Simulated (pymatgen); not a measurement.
# X-ray and neutron powder patterns of KCdCl₃

KCdCl₃ (space group Pnma, No. 62); a = 8.851 Å, b = 4.014 Å and c = 14.611 Å (computed by DFT). Both patterns were computed from this one structure by kinematic theory, for Cu Kα radiation (1.5418 Å) and neutrons of 1.494 Å (nuclear scattering alone). The axis Q = 4π sin θ/λ doesn’t depend on the wavelength, so lines of the same planes stand at the same place.

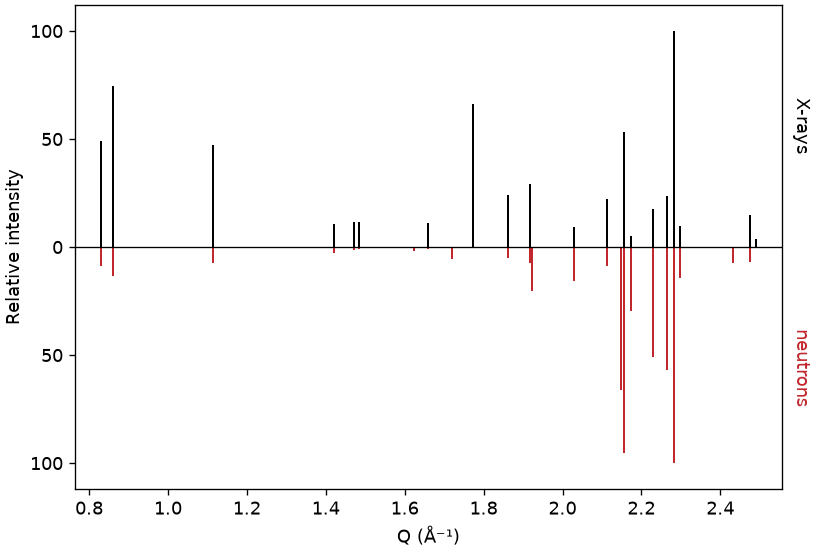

(212), at d = 2.754 Å, is the strongest line with both in the range shown. (211) goes from 53 % with X-rays to 96 % with neutrons. (002) goes from 75 % with X-rays to 14 % with neutrons. X-rays scatter from electrons, so Cd with 48 of them outweighs Cl with 17, and the atoms' scattering falls off towards high Q. Neutrons scatter from nuclei, without such a fall-off, and with scattering lengths that have nothing to do with the number of electrons: 4.9 fm for Cd, 3.7 fm for K and 9.6 fm for Cl. Both patterns are scaled to their strongest line in the range shown, and some weak lines are left out. The structure is taken as given: this run doesn't tell whether it is the form that the compound takes at room conditions.

Run times and hardware (pymatgen, KCdCl3), all on 1 thread of Arm Neoverse V2, shared host:

| run | wall time |
| --- | --- |
| X-ray powder pattern | 1.3 s |
| neutron powder pattern | 1.4 s |
